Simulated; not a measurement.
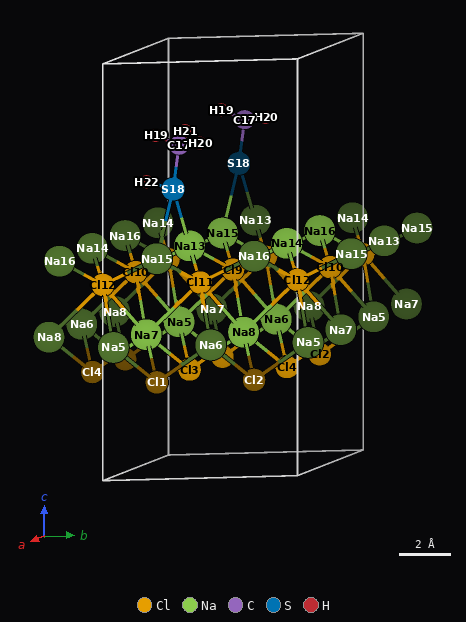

Fig. 1: The starting structure (ball-and-stick view of the cell of the calculation, with the vacuum cut short, seen slightly off an axis; neighbours outside the cell are drawn fainter; atoms are numbered from 1 in the order of the input). An atom can appear more than once, as a periodic image.

## Na₈H₄CSCl₈: geometry relaxation (part 1 of 3)

- system: Na₈H₄CSCl₈ (slab, 22 atoms in the cell)
- method: DFT PBE+D3(BJ), scalar-relativistic, plane waves, PAW, no spin polarisation

The structure derives from an entry of the Crystallography Open Database. The input holds or restrains some coordinates. Forces given for the steps count only the free coordinates. It belongs to a series of runs on one base structure; here: 1 MeSH a cell, donor, over a bridge Na-Na site. Figures and captions count atoms from 1; the log counts them from 0 in places.

### The program's output
```
Engine: dft, x86_64-unknown-linux-gnu
Pseudopotentials: kind: paw
Pseudopotential: Cl, paw, valence charge 7, recommended cutoff 420 eV (normal), Cl.paw
Pseudopotential: Na, paw, valence charge 9, recommended cutoff 420 eV (normal), Na.paw
Pseudopotential: C, paw, valence charge 4, recommended cutoff 420 eV (normal), C.paw
Pseudopotential: S, paw, valence charge 6, recommended cutoff 420 eV (normal), S.paw
Pseudopotential: H, paw, valence charge 1, recommended cutoff 420 eV (normal), H.paw
Functional definition: PBE
  parameter kappa = 0.804
  parameter beta = 0.06672455060314922
  exchange = pbe_x(kappa = kappa, mu = beta*pi^2/3)
  correlation = pbe_c(beta = beta)
Crystal: 22 atoms, lattice volume = 1349.941 Å³
Basis set: ecut = 420 eV, 26441 PW (Γ), exchange–correlation on 108×108×360 points (8 copies of the dense FFT grid, shifted against one another)
Bands: 93, of which v1, the nominal top of the filled ones, is band 71 counted from 1 (70 counted from 0)
Symmetry: 1 space group operations
Space group: P1 (ITA 1), of the structure as read, at distance tolerance 1.1e-4 Å
k-points: 4
Non-local potential: Cl, projectors of the file, l = 0: 2, l = 1: 2, l = 2: 2
Non-local potential: Na, projectors of the file, l = 0: 3, l = 1: 2, l = 2: 1
Non-local potential: C, projectors of the file, l = 0: 2, l = 1: 2, l = 2: 1
Non-local potential: S, projectors of the file, l = 0: 2, l = 1: 2, l = 2: 2
Non-local potential: H, projectors of the file, l = 0: 2, l = 1: 1
PAW form: soft (Blöchl's): semilocal exchange-correlation on the pseudo side does not see the compensation charge
PAW one-centre angular grid: Cl, 110 points (default); XC on 64 Gauss nodes
PAW one-centre angular grid: Na, 110 points (default); XC on 64 Gauss nodes
PAW one-centre angular grid: C, 110 points (default); XC on 64 Gauss nodes
PAW one-centre angular grid: S, 110 points (default); XC on 64 Gauss nodes
PAW one-centre angular grid: H, 110 points (default); XC on 64 Gauss nodes
Initial density: superposition of atomic densities (neutral atoms: chi_scale 0, normalization atom), corrected by the library's trained network
Initial wavefunctions: pseudopotential atomic-orbital guess
Functional: x = pbe(κ = 0.804, μ = 0.2195149727645171), c = pbe(β = 0.06672455060314922)
SCF iter   1: F=—  HF=-21768.004130 eV  |F-HF|=—  |Δ(HF+E_count)|=         —  Δρ=4.99e-3  dr2=5.53e0  ethr=1.77e-3  p=1.438 e·Å  D=1.93e-1 V/Å  ΔV_dip=-4.83 eV  dr2_dipole=2.92e0  V_vac-E_F(+/−)=3.22/8.05 eV  ⟨swp⟩=7.5  Hψ=1696  notcnv=0  defer=46
efield: sawtooth ramp at fractional position 0.9937 (placed from the atoms, in the widest stretch of the axis that holds none; the zero of the levels goes with the place), width 0.0400; the density the first Hamiltonian is built on has a dipole p = 1.438 e·Å; the dipole correction subtracts the counter field D = 1.93e-1 V/Å, which shifts the + side's vacuum level by -4.83 eV against the − side's; the planar-averaged density in the ramp window peaks in size at 9.8e-6 e/Å³
preconditioner: auto → Resta (q_TF=auto, 1.875 Å⁻¹)  ε∞=2.0  [insulator: Δε(μ)=0.333 eV  Ē_g=8.434 eV  σ=0.050 eV  W_gap=1.00  n_scr=152 (ndim 8)  ℏωp=8.3 eV  f_vac=0.618  D(μ)=0.00/eV (n_scr^D=0)  ε∞_Penn≈2.0  vacuum switching on, ρ_ref=5.2e-3 e/Å³]
SCF iter   2: F=—  HF=-21807.689902 eV  |F-HF|=—  |Δ(HF+E_count)|=    3.97e1  Δρ=9.36e-2  dr2=2.96e3  ethr=1.77e-3  p=3.376 e·Å  D=4.53e-1 V/Å  ΔV_dip=-11.35 eV  dr2_dipole=2.49e3  V_vac-E_F(+/−)=-1.77/9.58 eV  ⟨swp⟩=4.5  Hψ=621  notcnv=0  defer=68  recentre
preconditioner: auto → LDOS  [insulator: Δε(μ)=0.064 eV  Ē_g=6.602 eV  σ=0.050 eV  W_gap=0.64  n_scr=152 (ndim 8)  ℏωp=8.2 eV  f_vac=0.623  D(μ)=28.18/eV (n_scr^D=176)  ε∞_Penn≈2.5  β→1.0]
SCF iter   3: F=—  HF=-21767.904966 eV  |F-HF|=—  |Δ(HF+E_count)|=    3.98e1  Δρ=4.66e-3  dr2=5.20e0  ethr=1.77e-3  p=1.463 e·Å  D=1.96e-1 V/Å  ΔV_dip=-4.92 eV  dr2_dipole=2.79e0  V_vac-E_F(+/−)=3.20/8.11 eV  ⟨swp⟩=3.5  Hψ=606  notcnv=0  defer=49
SCF iter   4: F=—  HF=-21767.749779 eV  |F-HF|=—  |Δ(HF+E_count)|=   1.55e-1  Δρ=3.70e-3  dr2=3.36e0  ethr=1.77e-3  p=1.476 e·Å  D=1.98e-1 V/Å  ΔV_dip=-4.96 eV  dr2_dipole=1.94e0  V_vac-E_F(+/−)=3.24/8.20 eV  ⟨swp⟩=1.0  Hψ=428  notcnv=0  defer=50
SCF iter   5: F=—  HF=-21767.537227 eV  |F-HF|=—  |Δ(HF+E_count)|=   2.13e-1  Δρ=1.70e-3  dr2=2.69e-1  ethr=1.77e-3  p=1.576 e·Å  D=2.11e-1 V/Å  ΔV_dip=-5.30 eV  dr2_dipole=3.17e-7  V_vac-E_F(+/−)=3.03/8.33 eV  ⟨swp⟩=2.0  Hψ=317  notcnv=0  defer=50
SCF iter   6: F=—  HF=-21767.544888 eV  |F-HF|=—  |Δ(HF+E_count)|=   7.66e-3  Δρ=1.30e-3  dr2=5.66e-1  ethr=1.90e-4  p=1.617 e·Å  D=2.17e-1 V/Å  ΔV_dip=-5.44 eV  dr2_dipole=4.31e-1  V_vac-E_F(+/−)=2.91/8.35 eV  ⟨swp⟩=2.0  Hψ=460  notcnv=0  defer=60  recentre
SCF iter   7: F=—  HF=-21767.535168 eV  |F-HF|=—  |Δ(HF+E_count)|=   9.72e-3  Δρ=1.66e-3  dr2=2.89e-1  ethr=1.90e-4  p=1.608 e·Å  D=2.16e-1 V/Å  ΔV_dip=-5.41 eV  dr2_dipole=6.18e-3  V_vac-E_F(+/−)=2.95/8.36 eV  ⟨swp⟩=2.0  Hψ=344  notcnv=0  defer=60
SCF iter   8: F=—  HF=-21767.521697 eV  |F-HF|=—  |Δ(HF+E_count)|=   1.35e-2  Δρ=6.02e-4  dr2=1.11e-1  ethr=1.90e-4  p=1.662 e·Å  D=2.23e-1 V/Å  ΔV_dip=-5.59 eV  dr2_dipole=1.15e-1  V_vac-E_F(+/−)=2.78/8.37 eV  ⟨swp⟩=2.0  Hψ=454  notcnv=0  defer=60
SCF iter   9: F=—  HF=-21767.517645 eV  |F-HF|=—  |Δ(HF+E_count)|=   4.05e-3  Δρ=4.93e-4  dr2=4.71e-2  ethr=7.82e-5  p=1.690 e·Å  D=2.26e-1 V/Å  ΔV_dip=-5.68 eV  dr2_dipole=4.66e-2  V_vac-E_F(+/−)=2.70/8.38 eV  ⟨swp⟩=2.0  Hψ=316  notcnv=0  defer=60
SCF iter  10: F=—  HF=-21767.512342 eV  |F-HF|=—  |Δ(HF+E_count)|=   5.30e-3  Δρ=3.78e-4  dr2=4.18e-2  ethr=3.32e-5  p=1.746 e·Å  D=2.34e-1 V/Å  ΔV_dip=-5.87 eV  dr2_dipole=4.53e-2  V_vac-E_F(+/−)=2.52/8.39 eV  ⟨swp⟩=2.0  Hψ=338  notcnv=0  defer=60
SCF iter  11: F=—  HF=-21767.505154 eV  |F-HF|=—  |Δ(HF+E_count)|=   7.19e-3  Δρ=1.28e-4  dr2=2.91e-3  ethr=2.95e-5  p=1.904 e·Å  D=2.55e-1 V/Å  ΔV_dip=-6.40 eV  dr2_dipole=2.87e-3  V_vac-E_F(+/−)=2.01/8.41 eV  ⟨swp⟩=2.5  Hψ=458  notcnv=0  defer=60
SCF iter  12: F=—  HF=-21767.505501 eV  |F-HF|=—  |Δ(HF+E_count)|=   3.47e-4  Δρ=9.77e-5  dr2=1.70e-3  ethr=2.05e-6  p=1.949 e·Å  D=2.61e-1 V/Å  ΔV_dip=-6.55 eV  dr2_dipole=8.39e-4  V_vac-E_F(+/−)=1.86/8.41 eV  ⟨swp⟩=2.0  Hψ=535  notcnv=0  defer=60
SCF iter  13: F=—  HF=-21767.505574 eV  |F-HF|=—  |Δ(HF+E_count)|=   7.23e-5  Δρ=7.09e-5  dr2=4.19e-4  ethr=1.20e-6  p=1.956 e·Å  D=2.62e-1 V/Å  ΔV_dip=-6.57 eV  dr2_dipole=1.31e-4  V_vac-E_F(+/−)=1.84/8.42 eV  ⟨swp⟩=1.5  Hψ=324  notcnv=0  defer=60
SCF iter  14: F=—  HF=-21767.505611 eV  |F-HF|=—  |Δ(HF+E_count)|=   3.78e-5  Δρ=4.40e-5  dr2=9.78e-5  ethr=2.95e-7  p=1.956 e·Å  D=2.62e-1 V/Å  ΔV_dip=-6.57 eV  dr2_dipole=1.87e-5  V_vac-E_F(+/−)=1.84/8.42 eV  ⟨swp⟩=2.0  Hψ=405  notcnv=0  defer=60
SCF iter  15: F=-21767.505624 eV  HF=-21767.505632 eV  |F-HF|=8.94e-6  |Δ(HF+E_count)|=   2.10e-5  Δρ=2.12e-5  dr2=2.55e-5  ethr=2.82e-8  p=1.956 e·Å  D=2.62e-1 V/Å  ΔV_dip=-6.57 eV  dr2_dipole=3.68e-6  V_vac-E_F(+/−)=1.84/8.42 eV  ⟨swp⟩=28.2  Hψ=4153  notcnv=0
SCF 1 converged in 15 iterations: F = -21767.505624 eV  dr2 = 2.55e-5
  greatest PAW one-centre occupation: 0.999 electrons in one spin orbital (limit 2), on the Na atom at site 13 (counted from 0), in its partial waves of l = 0
relax step   1: F+E_penalty+E_count = -21767.50562354 eV  Δ(F+E_penalty+E_count) = +0.000e0 eV  max|allowed force component| = 6.983e-1 eV/Å  Δτ_max = 0.0000 Å  (15 SCF iters, dr2 threshold 4.00e-5 eV, accepted)
Initial density: handed on by an earlier stage of this run
Initial wavefunctions: those handed on with the density
iter 1 solved again at ethr=5.53e-4 eV; its pass at ethr=3.10e-3 eV (dr2=7.86e-1 eV) is discarded
SCF iter   1: F=—  HF=-21767.708660 eV  |F-HF|=—  |Δ(HF+E_count)|=         —  Δρ=7.51e-3  dr2=8.22e-1  ethr=5.53e-4  p=1.956 e·Å  D=2.62e-1 V/Å  ΔV_dip=-6.57 eV  dr2_dipole=1.26e-1  V_vac-E_F(+/−)=1.88/8.45 eV  ⟨swp⟩=1.2  Hψ=1293  notcnv=0  defer=57
efield: sawtooth ramp at fractional position 0.9937 (handed on by an earlier solve), width 0.0400; the density the first Hamiltonian is built on has a dipole p = 1.956 e·Å; the dipole correction subtracts the counter field D = 2.62e-1 V/Å, which shifts the + side's vacuum level by -6.57 eV against the − side's; the planar-averaged density in the ramp window peaks in size at 2.2e-6 e/Å³
preconditioner: auto → LDOS  [insulator: Δε(μ)=0.149 eV  Ē_g=7.712 eV  σ=0.050 eV  W_gap=0.96  n_scr=152 (ndim 8)  ℏωp=8.2 eV  f_vac=0.607  D(μ)=4.28/eV (n_scr^D=6)  ε∞_Penn≈2.1  β→1.0]
SCF iter   2: F=—  HF=-21767.649875 eV  |F-HF|=—  |Δ(HF+E_count)|=   5.88e-2  Δρ=3.13e-3  dr2=4.88e-1  ethr=5.53e-4  p=1.993 e·Å  D=2.67e-1 V/Å  ΔV_dip=-6.70 eV  dr2_dipole=1.14e-1  V_vac-E_F(+/−)=1.71/8.41 eV  ⟨swp⟩=3.0  Hψ=645  notcnv=0  defer=57
SCF iter   3: F=—  HF=-21767.598783 eV  |F-HF|=—  |Δ(HF+E_count)|=   5.11e-2  Δρ=5.08e-4  dr2=1.66e-2  ethr=3.44e-4  p=1.966 e·Å  D=2.64e-1 V/Å  ΔV_dip=-6.61 eV  dr2_dipole=6.91e-3  V_vac-E_F(+/−)=1.81/8.42 eV  ⟨swp⟩=2.0  Hψ=615  notcnv=0  defer=57
SCF iter   4: F=—  HF=-21767.598032 eV  |F-HF|=—  |Δ(HF+E_count)|=   7.51e-4  Δρ=1.94e-4  dr2=1.92e-3  ethr=1.17e-5  p=1.956 e·Å  D=2.62e-1 V/Å  ΔV_dip=-6.57 eV  dr2_dipole=3.28e-4  V_vac-E_F(+/−)=1.85/8.42 eV  ⟨swp⟩=2.0  Hψ=456  notcnv=0  defer=57
SCF iter   5: F=—  HF=-21767.597990 eV  |F-HF|=—  |Δ(HF+E_count)|=   4.17e-5  Δρ=9.03e-5  dr2=9.84e-4  ethr=1.35e-6  p=1.952 e·Å  D=2.62e-1 V/Å  ΔV_dip=-6.56 eV  dr2_dipole=2.76e-4  V_vac-E_F(+/−)=1.86/8.42 eV  ⟨swp⟩=2.0  Hψ=414  notcnv=0  defer=57
SCF iter   6: F=—  HF=-21767.598011 eV  |F-HF|=—  |Δ(HF+E_count)|=   2.08e-5  Δρ=6.40e-5  dr2=5.49e-4  ethr=6.93e-7  p=1.950 e·Å  D=2.61e-1 V/Å  ΔV_dip=-6.55 eV  dr2_dipole=1.53e-4  V_vac-E_F(+/−)=1.87/8.42 eV  ⟨swp⟩=1.5  Hψ=332  notcnv=0  defer=57
SCF iter   7: F=-21767.597993 eV  HF=-21767.597998 eV  |F-HF|=5.17e-6  |Δ(HF+E_count)|=   1.24e-5  Δρ=1.78e-5  dr2=1.39e-5  ethr=2.15e-8  p=1.948 e·Å  D=2.61e-1 V/Å  ΔV_dip=-6.55 eV  dr2_dipole=1.60e-6  V_vac-E_F(+/−)=1.87/8.42 eV  ⟨swp⟩=24.0  Hψ=3640  notcnv=0
SCF 2 converged in 7 iterations: F = -21767.597993 eV  dr2 = 1.39e-5
relax step   2: F+E_penalty+E_count = -21767.59799331 eV  Δ(F+E_penalty+E_count) = -9.237e-2 eV  max|allowed force component| = 3.140e-1 eV/Å  Δτ_max = 0.1931 Å  (7 SCF iters, dr2 threshold 3.05e-5 eV, accepted)
[... from here on the SCF iterations and repeated set-up lines of each step are left out, up to the last step ...]
SCF 3 converged in 9 iterations: F = -21767.660034 eV  dr2 = 1.50e-6
relax step   3: F+E_penalty+E_count = -21767.66003400 eV  Δ(F+E_penalty+E_count) = -6.204e-2 eV  max|allowed force component| = 1.591e-1 eV/Å  Δτ_max = 0.1903 Å  (9 SCF iters, dr2 threshold 6.16e-6 eV, accepted)
SCF 4 converged in 8 iterations: F = -21767.691745 eV  dr2 = 3.73e-6
relax step   4: F+E_penalty+E_count = -21767.69174478 eV  Δ(F+E_penalty+E_count) = -3.171e-2 eV  max|allowed force component| = 1.321e-1 eV/Å  Δτ_max = 0.1931 Å  (8 SCF iters, dr2 threshold 5.12e-6 eV, accepted)
SCF 5 converged in 9 iterations: F = -21767.702202 eV  dr2 = 1.77e-6
relax step   5: F+E_penalty+E_count = -21767.70220238 eV  Δ(F+E_penalty+E_count) = -1.046e-2 eV  max|allowed force component| = 7.511e-2 eV/Å  Δτ_max = 0.1701 Å  (9 SCF iters, dr2 threshold 4.48e-6 eV, accepted)
SCF 6 converged in 9 iterations: F = -21767.707423 eV  dr2 = 1.79e-7
relax step   6: F+E_penalty+E_count = -21767.70742266 eV  Δ(F+E_penalty+E_count) = -5.220e-3 eV  max|allowed force component| = 3.130e-2 eV/Å  Δτ_max = 0.0665 Å  (9 SCF iters, dr2 threshold 1.82e-6 eV, accepted)
SCF 7 converged in 2 iterations: F = -21767.707423 eV  dr2 = 8.48e-8
relax step   7: F+E_penalty+E_count = -21767.70742270 eV  Δ(F+E_penalty+E_count) = -4.346e-8 eV  max|allowed force component| = 3.131e-2 eV/Å  Δτ_max = 0.0000 Å  (2 SCF iters, accepted)
SCF 8 converged in 11 iterations: F = -21767.711662 eV  dr2 = 6.60e-8
relax step   8: F+E_penalty+E_count = -21767.71166155 eV  Δ(F+E_penalty+E_count) = -4.239e-3 eV  max|allowed force component| = 3.756e-2 eV/Å  Δτ_max = 0.0919 Å  (11 SCF iters, accepted)
SCF 9 converged in 12 iterations: F = -21767.718049 eV  dr2 = 3.94e-8
relax step   9: F+E_penalty+E_count = -21767.71804903 eV  Δ(F+E_penalty+E_count) = -6.387e-3 eV  max|allowed force component| = 1.006e-1 eV/Å  Δτ_max = 0.1965 Å  (12 SCF iters, accepted)
SCF 10 converged in 8 iterations: F = -21767.724220 eV  dr2 = 4.64e-6
relax step  10: F+E_penalty+E_count = -21767.72422017 eV  Δ(F+E_penalty+E_count) = -6.171e-3 eV  max|allowed force component| = 1.256e-1 eV/Å  Δτ_max = 0.1957 Å  (8 SCF iters, dr2 threshold 1.01e-5 eV, accepted)
SCF 11 converged in 8 iterations: F = -21767.731603 eV  dr2 = 4.71e-6
relax step  11: F+E_penalty+E_count = -21767.73160297 eV  Δ(F+E_penalty+E_count) = -7.383e-3 eV  max|allowed force component| = 1.055e-1 eV/Å  Δτ_max = 0.1952 Å  (8 SCF iters, dr2 threshold 1.58e-5 eV, accepted)
SCF 12 converged in 8 iterations: F = -21767.738935 eV  dr2 = 5.72e-6
relax step  12: F+E_penalty+E_count = -21767.73893537 eV  Δ(F+E_penalty+E_count) = -7.332e-3 eV  max|allowed force component| = 6.204e-2 eV/Å  Δτ_max = 0.1950 Å  (8 SCF iters, dr2 threshold 7.86e-6 eV, accepted)
SCF 13 converged in 12 iterations: F = -21767.744300 eV  dr2 = 3.78e-8
relax step  13: F+E_penalty+E_count = -21767.74429963 eV  Δ(F+E_penalty+E_count) = -5.364e-3 eV  max|allowed force component| = 5.336e-2 eV/Å  Δτ_max = 0.1949 Å  (12 SCF iters, accepted)
SCF 14 converged in 12 iterations: F = -21767.744693 eV  dr2 = 9.03e-8
relax step  14: F+E_penalty+E_count = -21767.74469254 eV  Δ(F+E_penalty+E_count) = -3.929e-4 eV  max|allowed force component| = 1.029e-1 eV/Å  Δτ_max = 0.1926 Å  (12 SCF iters, accepted)
SCF 15 converged in 9 iterations: F = -21767.751104 eV  dr2 = 1.70e-6
relax step  15: F+E_penalty+E_count = -21767.75110363 eV  Δ(F+E_penalty+E_count) = -6.411e-3 eV  max|allowed force component| = 3.815e-2 eV/Å  Δτ_max = 0.1949 Å  (9 SCF iters, dr2 threshold 7.83e-6 eV, accepted)
SCF 16 converged in 4 iterations: F = -21767.751105 eV  dr2 = 8.59e-8
relax step  16: F+E_penalty+E_count = -21767.75110454 eV  Δ(F+E_penalty+E_count) = -9.108e-7 eV  max|allowed force component| = 3.807e-2 eV/Å  Δτ_max = 0.0000 Å  (4 SCF iters, accepted)
SCF 17 converged in 10 iterations: F = -21767.751714 eV  dr2 = 5.06e-8
relax step  17: F+E_penalty+E_count = -21767.75171423 eV  Δ(F+E_penalty+E_count) = -6.097e-4 eV  max|allowed force component| = 4.794e-2 eV/Å  Δτ_max = 0.0590 Å  (10 SCF iters, accepted)
SCF 18 converged in 7 iterations: F = -21767.752556 eV  dr2 = 1.73e-6
relax step  18: F+E_penalty+E_count = -21767.75255566 eV  Δ(F+E_penalty+E_count) = -8.414e-4 eV  max|allowed force component| = 1.957e-2 eV/Å  Δτ_max = 0.0502 Å  (7 SCF iters, dr2 threshold 2.29e-6 eV, accepted)
iter 1 solved again at ethr=1.24e-9 eV; its pass at ethr=3.10e-3 eV (dr2=1.76e-6 eV) is discarded
SCF iter   1: F=—  HF=-21767.752596 eV  |F-HF|=—  |Δ(HF+E_count)|=         —  Δρ=5.98e-6  dr2=1.75e-6  ethr=1.24e-9  p=1.876 e·Å  D=2.51e-1 V/Å  ΔV_dip=-6.30 eV  dr2_dipole=1.48e-7  V_vac-E_F(+/−)=2.14/8.45 eV  ⟨swp⟩=1.0  Hψ=888  notcnv=0
efield: sawtooth ramp at fractional position 0.9937 (handed on by an earlier solve), width 0.0400; the density the first Hamiltonian is built on has a dipole p = 1.876 e·Å; the dipole correction subtracts the counter field D = 2.51e-1 V/Å, which shifts the + side's vacuum level by -6.30 eV against the − side's; the planar-averaged density in the ramp window peaks in size at 3.0e-6 e/Å³
preconditioner: auto → LDOS  [insulator: Δε(μ)=0.063 eV  Ē_g=7.896 eV  σ=0.050 eV  W_gap=0.62  n_scr=152 (ndim 8)  ℏωp=8.2 eV  f_vac=0.620  D(μ)=10.77/eV (n_scr^D=50)  ε∞_Penn≈2.1  β→1.0]
SCF iter   2: F=—  HF=-21767.752557 eV  |F-HF|=—  |Δ(HF+E_count)|=   3.96e-5  Δρ=5.73e-6  dr2=1.18e-6  ethr=1.24e-9  p=1.876 e·Å  D=2.51e-1 V/Å  ΔV_dip=-6.30 eV  dr2_dipole=8.39e-9  V_vac-E_F(+/−)=2.14/8.45 eV  ⟨swp⟩=2.0  Hψ=499  notcnv=0
SCF iter   3: F=—  HF=-21767.752557 eV  |F-HF|=—  |Δ(HF+E_count)|=   1.74e-7  Δρ=3.49e-6  dr2=5.53e-7  ethr=8.31e-10  p=1.876 e·Å  D=2.51e-1 V/Å  ΔV_dip=-6.30 eV  dr2_dipole=2.25e-8  V_vac-E_F(+/−)=2.14/8.45 eV  ⟨swp⟩=2.0  Hψ=432  notcnv=0
SCF iter   4: F=—  HF=-21767.752557 eV  |F-HF|=—  |Δ(HF+E_count)|=   4.60e-8  Δρ=1.94e-6  dr2=1.85e-7  ethr=3.89e-10  p=1.876 e·Å  D=2.51e-1 V/Å  ΔV_dip=-6.30 eV  dr2_dipole=1.71e-8  V_vac-E_F(+/−)=2.14/8.45 eV  ⟨swp⟩=2.0  Hψ=399  notcnv=0
SCF iter   5: F=-21767.752557 eV  HF=-21767.752557 eV  |F-HF|=6.33e-9  |Δ(HF+E_count)|=   2.40e-8  Δρ=6.50e-7  dr2=1.11e-8  ethr=7.04e-11  p=1.876 e·Å  D=2.51e-1 V/Å  ΔV_dip=-6.30 eV  dr2_dipole=4.37e-12  V_vac-E_F(+/−)=2.14/8.45 eV  ⟨swp⟩=12.5  Hψ=2477  notcnv=0
SCF 19 converged in 5 iterations: F = -21767.752557 eV  dr2 = 1.11e-8
relax step  19: F+E_penalty+E_count = -21767.75255659 eV  Δ(F+E_penalty+E_count) = -9.294e-7 eV  max|allowed force component| = 1.970e-2 eV/Å  Δτ_max = 0.0000 Å  (5 SCF iters, accepted)
```

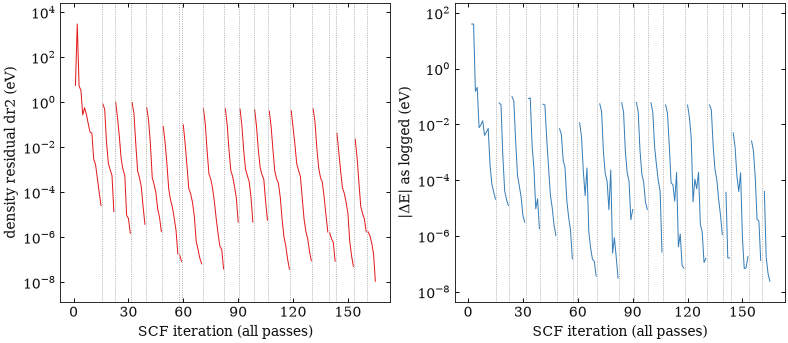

Fig. 2: Convergence of the self-consistent field: density residual dr2 and size of the energy change against the SCF iteration. The dotted lines part the SCF passes of the relaxation: geometry steps, rejected trials and re-solves on a re-selected basis. The 19 passes take 2 to 15 iterations each, 165 in all.

The PBE+D3(BJ) relaxation behind this (22 atoms in its input) took 59 s of wall time on 4 threads of AMD EPYC 9R45 (Zen 5), with a peak memory of 2.7 GiB. The command was `dft run input.yaml --threads 4 --pin off --max-ram 12288MiB --backend cpu --events-out ev --progress --plain --runs-dir out`. The host was shared, so the time is rough. The program was a development build.
